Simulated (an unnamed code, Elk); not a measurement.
## SiSe2 (model structure) sheet: optical absorption

Aim: how much light one layer of SiSe2 (model structure) absorbs, and at which energies. The structure is a model built here, which may or may not match a known phase. The cell is first relaxed with the unnamed code.

Method: DFT, PBE, all-electron APW+lo, Dirac cores, scalar-relativistic bands, independent-particle optical response without local fields, in Elk 11.2.3 (patched build).

### Step 1. The starting structure

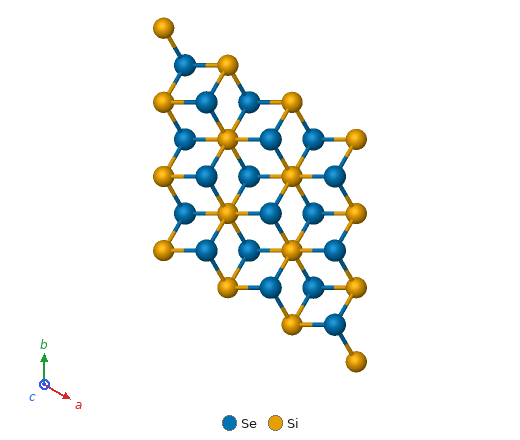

Start, viewed from above; selenium blue, silicon orange. 3×3×1 cells are drawn. Some periodic images of atoms are drawn too.

The cell holds 3 atoms: 2 Se and 1 Si. Its edges and angles: a = 3.558 Å, b = 3.558 Å, c = 29.505 Å, α = 90.0°, β = 90.0°, γ = 120.0°. All Sn replaced by Si in a single layer of SnSe2. Vacuum lies along c. The height across the vacuum is the one that the program set for its solve, not the one typed.

### Step 2. Relaxation

The structure was built or cut out here, so it is relaxed before any spectrum is computed.

This step: DFT, PBE, plane-wave PAW, default files, scalar-relativistic, relaxation (unnamed code).

input.yaml reads:

```yaml
crystal:
  lattice:
    - [3.5576036888, 2.9e-09, 0.0]
    - [-1.7788018469, 3.0809751696, 0.0]
    - [0.0, 0.0, 19.055728]
  atoms:
    - { symbol: Se, position: [0.3333333333, 0.6666666667, 0.42515242] }
    - { symbol: Se, position: [0.6666666667, 0.3333333333, 0.57484758] }
    - { symbol: Si, position: [0.0, 0.0, 0.5] }
  periodic: [true, true, false]
kpoints:
  mp_grid: { grid: [7, 7, 1] }
scf:
  occupations: { method: fermi_dirac, width: 0.05 }
hamiltonian:
  xc: pbe
output:
  forces: true
  stress: true
relax:
  f_tol: 0.02
  max_steps: 50
  cell: {}
```

On the command line:

```console
$ dft run input.yaml --threads 4 --pin off --max-ram 8192MiB --backend cpu --events-out ev --progress --plain --runs-dir out
```

Numbers of over 12 decimals in the logs are rounded to 6 here.

The log of the run:

```text
Warning: crystal.periodic: the lattice vector that does not repeat stood 0.000° off the slab's normal, 19.056 Å along it as the deck builds it. The run solves the slab on a vector along the normal, 29.505 Å long, with every atom where it was (on the deck's vector they left 16.20 Å outside them, and the widest stretch free of ions among them is 1.43 Å). A fractional position that the run reports is one of the run's ce [...]
crystal.periodic: the lattice vector that does not repeat stood 0.000° off the slab's normal, 19.056 Å along it as the deck builds it. The run solves the slab on a vector along the normal, 29.505 Å long, with every atom where it was (on the deck's vector they left 16.20 Å outside them, and the widest stretch free of ions among them is 1.43 Å). A fractional position that the run reports is one of the run's cell, which [...]
Engine: dft, aarch64-unknown-linux-gnu
Pseudopotentials: kind: paw
Pseudopotential: Se, paw, valence charge 16, recommended cutoff 420 eV (normal), Se.paw
Pseudopotential: Si, paw, valence charge 4, recommended cutoff 420 eV (normal), Si.paw
Functional definition: PBE
  parameter kappa = 0.804
  parameter beta = 0.066725
  exchange = pbe_x(kappa = kappa, mu = beta*pi^2/3)
  correlation = pbe_c(beta = beta)
Crystal: 3 atoms, lattice volume = 323.402 Å³
Basis set: ecut = 420 eV, 6273 PW (Γ), exchange–correlation on 48×48×400 points (8 copies of the dense FFT grid, shifted against one another)
Bands: 22, of which v1, the nominal top of the filled ones, is band 18 counted from 1 (17 counted from 0)
Symmetry: 12 space group operations
Space group: P-3m1 (ITA 164), of the structure as read, at distance tolerance 6.9e-5 Å
k-points: 8 of 49
Non-local potential: Se, projectors of the file, l = 0: 2, l = 1: 2, l = 2: 3, l = 3: 1
Non-local potential: Si, projectors of the file, l = 0: 2, l = 1: 2, l = 2: 2
PAW form: soft (Blöchl's): semilocal exchange-correlation on the pseudo side does not see the compensation charge
PAW one-centre angular grid: Se, 590 points (default); XC on 64 Gauss nodes
PAW one-centre angular grid: Si, 110 points (default); XC on 64 Gauss nodes
Initial density: superposition of atomic densities (neutral atoms: chi_scale 0, normalization atom), corrected by the library's trained network
Initial wavefunctions: pseudopotential atomic-orbital guess
Functional: x = pbe(κ = 0.804, μ = 0.219515), c = pbe(β = 0.066725)
SCF iter   1: F=—  HF=-11574.943959 eV  |F-HF|=—  |Δ(HF+E_count)|=         —  Δρ=8.87e-4  dr2=5.23e-3  ethr=1.77e-3  ⟨swp⟩=12.1  Hψ=1224  notcnv=0
preconditioner: auto → none  [insulator: Δε(μ)=0.674 eV  Ē_g=9.862 eV  σ=0.050 eV  W_gap=1.00  n_scr=16 (ndim 8)  ℏωp=8.3 eV  f_vac=0.773  D(μ)=0.01/eV (n_scr^D=0)  ε∞_Penn≈1.7]
SCF iter   2: F=—  HF=-11574.941861 eV  |F-HF|=—  |Δ(HF+E_count)|=   2.10e-3  Δρ=5.63e-4  dr2=2.67e-3  ethr=1.45e-5  ⟨swp⟩=3.9  Hψ=422  notcnv=0
SCF iter   3: F=—  HF=-11574.941703 eV  |F-HF|=—  |Δ(HF+E_count)|=   1.58e-4  Δρ=2.95e-4  dr2=3.25e-4  ethr=7.41e-6  ⟨swp⟩=2.8  Hψ=278  notcnv=0
SCF iter   4: F=—  HF=-11574.942100 eV  |F-HF|=—  |Δ(HF+E_count)|=   3.97e-4  Δρ=1.14e-4  dr2=3.12e-5  ethr=9.04e-7  ⟨swp⟩=3.0  Hψ=284  notcnv=0
SCF iter   5: F=—  HF=-11574.942139 eV  |F-HF|=—  |Δ(HF+E_count)|=   3.91e-5  Δρ=3.13e-5  dr2=1.95e-6  ethr=8.66e-8  ⟨swp⟩=3.4  Hψ=288  notcnv=0
SCF iter   6: F=—  HF=-11574.942145 eV  |F-HF|=—  |Δ(HF+E_count)|=   5.79e-6  Δρ=4.51e-6  dr2=1.22e-7  ethr=5.41e-9  ⟨swp⟩=3.1  Hψ=318  notcnv=0
SCF iter   7: F=-11574.942145 eV  HF=-11574.942145 eV  |F-HF|=2.26e-9  |Δ(HF+E_count)|=   3.60e-8  Δρ=1.53e-6  dr2=1.10e-8  ethr=2.78e-10  ⟨swp⟩=6.4  Hψ=761  notcnv=0
SCF 1 converged in 7 iterations: F = -11574.942145 eV  dr2 = 1.10e-8
  greatest PAW one-centre occupation: 1.000 electrons in one spin orbital (limit 2), on the Se atom at site 1 (counted from 0), in its partial waves of l = 2
relax step   1: F+E_penalty+E_count = -11574.94214466 eV  Δ(F+E_penalty+E_count) = +0.000e0 eV  max|allowed force component| = 1.087e-2 eV/Å  Δτ_max = 0.0000 Å  P = -1.468 N/m  Ω = 323.402 Å³  fix = [c, alpha, beta]  reactions: c +0.000 N/m  (7 SCF iters, dr2 threshold 1.00e-7 eV, accepted)
Crystal: 3 atoms, lattice volume = 313.862 Å³
Basis set: ecut = 420 eV, 6141 PW (Γ), exchange–correlation on 48×48×400 points (8 copies of the dense FFT grid, shifted against one another)
Initial density: handed on by an earlier stage of this run
Initial wavefunctions: those handed on with the density
iter 1 solved again at ethr=1.24e-5 eV; its pass at ethr=3.10e-3 eV (dr2=4.46e-3 eV) is discarded
SCF iter   1: F=—  HF=-11574.951898 eV  |F-HF|=—  |Δ(HF+E_count)|=         —  Δρ=9.77e-4  dr2=5.04e-3  ethr=1.24e-5  ⟨swp⟩=3.0  Hψ=1298  notcnv=0
preconditioner: auto → none  [insulator: Δε(μ)=0.556 eV  Ē_g=9.932 eV  σ=0.050 eV  W_gap=0.99  n_scr=16 (ndim 8)  ℏωp=8.4 eV  f_vac=0.769  D(μ)=0.04/eV (n_scr^D=0)  ε∞_Penn≈1.7]
SCF iter   2: F=—  HF=-11574.950551 eV  |F-HF|=—  |Δ(HF+E_count)|=   1.35e-3  Δρ=5.09e-4  dr2=1.78e-3  ethr=1.24e-5  ⟨swp⟩=3.0  Hψ=305  notcnv=0
SCF iter   3: F=—  HF=-11574.950308 eV  |F-HF|=—  |Δ(HF+E_count)|=   2.43e-4  Δρ=2.54e-4  dr2=6.59e-4  ethr=4.94e-6  ⟨swp⟩=3.0  Hψ=283  notcnv=0
SCF iter   4: F=—  HF=-11574.950161 eV  |F-HF|=—  |Δ(HF+E_count)|=   1.48e-4  Δρ=7.70e-5  dr2=1.03e-5  ethr=1.83e-6  ⟨swp⟩=3.0  Hψ=260  notcnv=0
SCF iter   5: F=—  HF=-11574.950149 eV  |F-HF|=—  |Δ(HF+E_count)|=   1.14e-5  Δρ=2.37e-5  dr2=2.03e-6  ethr=2.87e-8  ⟨swp⟩=3.2  Hψ=306  notcnv=0
SCF iter   6: F=-11574.950149 eV  HF=-11574.950149 eV  |F-HF|=1.17e-8  |Δ(HF+E_count)|=   5.73e-8  Δρ=2.82e-6  dr2=1.07e-8  ethr=8.33e-10  ⟨swp⟩=4.8  Hψ=969  notcnv=0
SCF 2 converged in 6 iterations: F = -11574.950149 eV  dr2 = 1.07e-8
relax step   2: F+E_penalty+E_count = -11574.95014917 eV  Δ(F+E_penalty+E_count) = -8.005e-3 eV  max|allowed force component| = 2.705e-1 eV/Å  Δτ_max = 0.0311 Å  P = -0.113 N/m  Ω = 313.862 Å³  energy of the carried Pulay correction = +1.458e-4 eV  fix = [c, alpha, beta]  reactions: c -0.000 N/m  (6 SCF iters, dr2 threshold 3.00e-7 eV, accepted)
Crystal: 3 atoms, lattice volume = 308.798 Å³
Basis set: ecut = 420 eV, 6009 PW (Γ), exchange–correlation on 48×48×400 points (8 copies of the dense FFT grid, shifted against one another)
iter 1 solved again at ethr=2.39e-5 eV; its pass at ethr=3.10e-3 eV (dr2=8.60e-3 eV) is discarded
SCF iter   1: F=—  HF=-11574.927783 eV  |F-HF|=—  |Δ(HF+E_count)|=         —  Δρ=1.72e-3  dr2=1.01e-2  ethr=2.39e-5  ⟨swp⟩=3.4  Hψ=1294  notcnv=0
preconditioner: auto → none  [insulator: Δε(μ)=0.672 eV  Ē_g=10.214 eV  σ=0.050 eV  W_gap=1.00  n_scr=16 (ndim 8)  ℏωp=8.5 eV  f_vac=0.773  D(μ)=0.01/eV (n_scr^D=0)  ε∞_Penn≈1.7]
SCF iter   2: F=—  HF=-11574.925846 eV  |F-HF|=—  |Δ(HF+E_count)|=   1.94e-3  Δρ=7.28e-4  dr2=3.19e-3  ethr=2.39e-5  ⟨swp⟩=2.2  Hψ=263  notcnv=0
SCF iter   3: F=—  HF=-11574.925468 eV  |F-HF|=—  |Δ(HF+E_count)|=   3.78e-4  Δρ=4.50e-4  dr2=1.28e-3  ethr=8.86e-6  ⟨swp⟩=3.5  Hψ=313  notcnv=0
SCF iter   4: F=—  HF=-11574.925253 eV  |F-HF|=—  |Δ(HF+E_count)|=   2.15e-4  Δρ=1.07e-4  dr2=1.90e-5  ethr=3.56e-6  ⟨swp⟩=2.4  Hψ=245  notcnv=0
SCF iter   5: F=—  HF=-11574.925200 eV  |F-HF|=—  |Δ(HF+E_count)|=   5.35e-5  Δρ=1.56e-5  dr2=1.70e-6  ethr=5.28e-8  ⟨swp⟩=4.2  Hψ=402  notcnv=0
SCF iter   6: F=-11574.925199 eV  HF=-11574.925199 eV  |F-HF|=1.01e-9  |Δ(HF+E_count)|=   2.87e-7  Δρ=2.90e-6  dr2=2.17e-8  ethr=8.33e-10  ⟨swp⟩=7.5  Hψ=761  notcnv=0
SCF 3 converged in 6 iterations: F = -11574.925199 eV  dr2 = 2.17e-8
relax step   3: F+E_penalty+E_count = -11574.92519927 eV  Δ(F+E_penalty+E_count) = +2.495e-2 eV  max|allowed force component| = 5.774e-1 eV/Å  Δτ_max = 0.0566 Å  P = +1.844 N/m  Ω = 308.798 Å³  energy of the carried Pulay correction = +2.249e-4 eV  fix = [c, alpha, beta]  (6 SCF iters, dr2 threshold 3.00e-7 eV, rejected (line search))
[...]
relax step   4: F+E_penalty+E_count = -11574.95593473 eV  Δ(F+E_penalty+E_count) = -5.786e-3 eV  max|allowed force component| = 7.626e-3 eV/Å  Δτ_max = 0.0217 Å  P = -0.064 N/m  Ω = 315.064 Å³  energy of the carried Pulay correction = +1.272e-4 eV  fix = [c, alpha, beta]  reactions: c -0.000 N/m  (9 SCF iters, accepted)
[...]
relax step   5: F+E_penalty+E_count = -11574.95596227 eV  Δ(F+E_penalty+E_count) = -2.754e-5 eV  max|allowed force component| = 3.548e-4 eV/Å  Δτ_max = 0.0003 Å  P = +0.000 N/m  Ω = 314.756 Å³  energy of the carried Pulay correction = +1.319e-4 eV  fix = [c, alpha, beta]  reactions: c +0.000 N/m  (5 SCF iters, dr2 threshold 6.28e-9 eV, accepted)
Initial wavefunctions: pseudopotential atomic-orbital guess (no wavefunctions were taken with the density)
iter 1 solved again at ethr=5.18e-7 eV; its pass at ethr=3.10e-3 eV (dr2=1.87e-4 eV) is discarded
SCF iter   1: F=—  HF=-11574.955871 eV  |F-HF|=—  |Δ(HF+E_count)|=         —  Δρ=6.12e-6  dr2=2.52e-8  ethr=5.18e-7  ⟨swp⟩=5.4  Hψ=1845  notcnv=0
eigensolver tolerance schedule: the retry pair's looser diagonalisation over-reported the residual by 7408.42 of it (diagonalisation noise at an unbounded share of the residual, at the tolerance the schedule requests for it); recorded, not acted on — ethr = c·dr2/N_el stays at c = 1.0e-1
SCF iter   2: F=—  HF=-11574.955839 eV  |F-HF|=—  |Δ(HF+E_count)|=   3.12e-5  Δρ=3.46e-6  dr2=3.43e-8  ethr=7.00e-11  ⟨swp⟩=5.2  Hψ=580  notcnv=0
SCF iter   3: F=—  HF=-11574.955839 eV  |F-HF|=—  |Δ(HF+E_count)|=   1.88e-8  Δρ=2.14e-6  dr2=3.05e-8  ethr=7.00e-11  ⟨swp⟩=3.5  Hψ=313  notcnv=0
SCF iter   4: F=—  HF=-11574.955839 eV  |F-HF|=—  |Δ(HF+E_count)|=   2.93e-9  Δρ=9.06e-7  dr2=4.81e-10  ethr=7.00e-11  ⟨swp⟩=2.2  Hψ=228  notcnv=0
SCF iter   5: F=—  HF=-11574.955839 eV  |F-HF|=—  |Δ(HF+E_count)|=   1.95e-9  Δρ=8.34e-8  dr2=1.09e-11  ethr=1.00e-12  ⟨swp⟩=8.1  Hψ=1263  notcnv=0
SCF iter   6: F=-11574.955839 eV  HF=-11574.955839 eV  |F-HF|=1.82e-11  |Δ(HF+E_count)|=  1.27e-11  Δρ=2.86e-8  dr2=3.73e-12  ethr=1.00e-12  ⟨swp⟩=7.0  Hψ=823  notcnv=0
SCF 6 converged in 6 iterations: F = -11574.955839 eV  dr2 = 3.73e-12
relax step   6: F+E_penalty+E_count = -11574.95583936 eV  Δ(F+E_penalty+E_count) = +1.229e-4 eV  max|allowed force component| = 3.747e-4 eV/Å  Δτ_max = 0.0000 Å  P = -0.000 N/m  Ω = 314.756 Å³  fix = [c, alpha, beta]  reactions: c -0.000 N/m  stress off target by 4.11e-4 N/m on what of the cell is left free  SCF on the basis re-selected at this cell (its energy is not comparable with the rows above)  (6 SCF iters)
basis re-selected at this cell: Δ(F+E_penalty+E_count) = +1.229e-4 eV, ΔP = -0.001 N/m vs the last step (what re-selecting the basis moved, of the pressure what is left beyond the Pulay correction that the steps carried, after the strain that the cell walked since its last selection, with what the two solves' SCF thresholds leave and, on support functions, any second-order correction that the steps lacked; it is no m [...]
SCF converged after 6 iterations
Free energy (F): -11574.955839 eV
Harris-Foulkes:  -11574.955839 eV  (|F-HF|=1.82e-11)
Internal energy: -11574.955458 eV  (E = F + TS)
E sigma→0 (E₀):  -11574.955649 eV
Entropy (-TS):   -0.000382 eV (-0.127 meV/atom)
Fermi energy:    -5.350680 eV
--- Per-component energies (eV) ---
  E_band       = -1233.868470
  E_kinetic    = 279.883191
  E_local      = -67842.483028  (includes V_loc(G=0)·N_el)
  E_nonlocal   = -1167.929678
  E_hartree    = 33652.563024
  E_xc         = -264.391299
  E_vxc        = -244.260501  (∫ρ·V_xc dr)
  E_paw        = -4334.903783  (= ΣΔE_a)
  E_vpaw       = 435.796911  (= ΣTr[D̂ρ^β])
  E_aug_tail   = -0.001209  (compensation charges beyond the density's cutoff)
  E_ewald      = 28102.307322
  E_smearing   = -0.000382  (= −TS)
  E_closure    = -0.000000  (closes the sum)
  Σ components = -11574.955839   (vs F -11574.955839, Δ=0.00e0)
--- Forces (eV/Å), atoms counted from 1 ---
  atom   1  Se     0.00000000    -0.00000000    -0.00037474
  atom   2  Se    -0.00000000     0.00000000     0.00037474
  atom   3  Si     0.00000000     0.00000000     0.00000000
  max |Σ_I F_I| component: 4.63e-18 eV/Å
--- 2D stress c σ (N/m, compression-positive) ---
       -0.000411       0.000000      -0.000000
        0.000000      -0.000411       0.000000
       -0.000000       0.000000      -0.000000
  P = ½ c Tr σ = -0.0004 N/m
--- Relaxed structure (5 steps of the walk, 4 accepted, 1 SCFs on fresh bases) ---
  F+E_penalty+E_count = -11574.95583936 eV   max|allowed force component| = 3.747e-4 eV/Å   (the final SCF, on the basis selected at the relaxed cell)
  cell:  # Å, volume = 314.7560 Å³
    - [3.509726, 2.8544366730215536e-9, 0]
    - [-1.754863, 3.039511, 0]
    - [0, 0, 29.505101]
  atoms:
    - { symbol: Se, position: [0.333333, 0.666667, 0.274273] }
    - { symbol: Se, position: [0.666667, 0.333333, 0.371573] }
    - { symbol: Si, position: [0, 0, 0.322923] }
```

Elapsed: 5 s, on 4 threads of Arm Neoverse V2, shared host; peak memory 0.56 GiB.

With the open boundary the program solves in a cell lengthened to 29.5 Å along the normal; volumes below are of that cell.

Relaxation path:

| step | energy less that of the first step (eV) | largest force component (eV/Å) | volume (Å³) |
| --- | --- | --- | --- |
| 1 | 0.0000 | 0.0109 | 323.40 |
| 2 | -0.0080 | 0.2705 | 313.86 |
| 3 | 0.0169 | 0.5774 | 308.80 |
| 4 | -0.0138 | 0.0076 | 315.06 |
| 5 | -0.0138 | 0.0004 | 314.76 |
| 6* | -0.0137 | 0.0004 | 314.76 |

Relaxation steps marked * repeat the geometry before them on a plane-wave basis chosen anew for their cell, so energy and pressure can jump there. Relaxation step 3 was tried and not accepted.

Forces are held to the 12 operations that the run works with; a distortion that breaks them can't arise in this run.

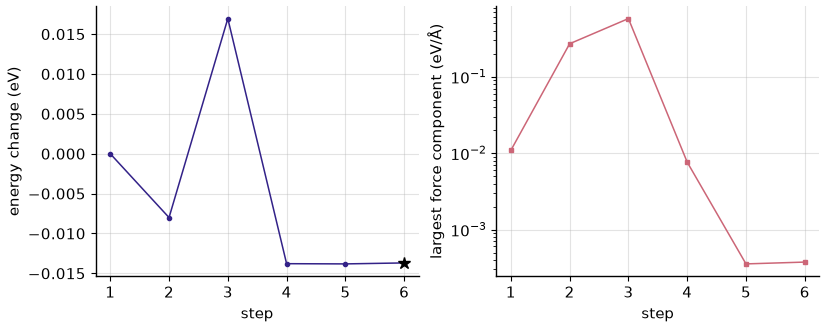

Energy and largest force along the relaxation. Stars mark steps on a basis chosen anew.

| cell as run | before | after | change |
| --- | --- | --- | --- |
| a (Å) | 3.558 | 3.510 | -1.3 % |
| b (Å) | 3.558 | 3.510 | -1.3 % |

The relaxed structure:

```xyz
3
Lattice="3.5097 0.0000 0.0000 -1.7549 3.0395 0.0000 0.0000 0.0000 29.5051" Properties=species:S:1:pos:R:3
Se    0.0000    2.0263    8.0924
Se    1.7549    1.0132   10.9633
Si    0.0000    0.0000    9.5279
```

The relaxation ends with a largest force component of 3.8e-4 eV/Å.

(Part 1 of 2 ends here.)

[Machine, clock and banner lines and Python warnings are left out of the logs.]

[Logs are printed without paths, hosts, clocks, repeated set-up lines and the standing remarks that a program may print on its own settings, such as how far it seeks lower states.]

[Hosts, paths, dates, database ids (printed as entryN), source tags and the programs' standing remarks are cut or masked in the printed files.]
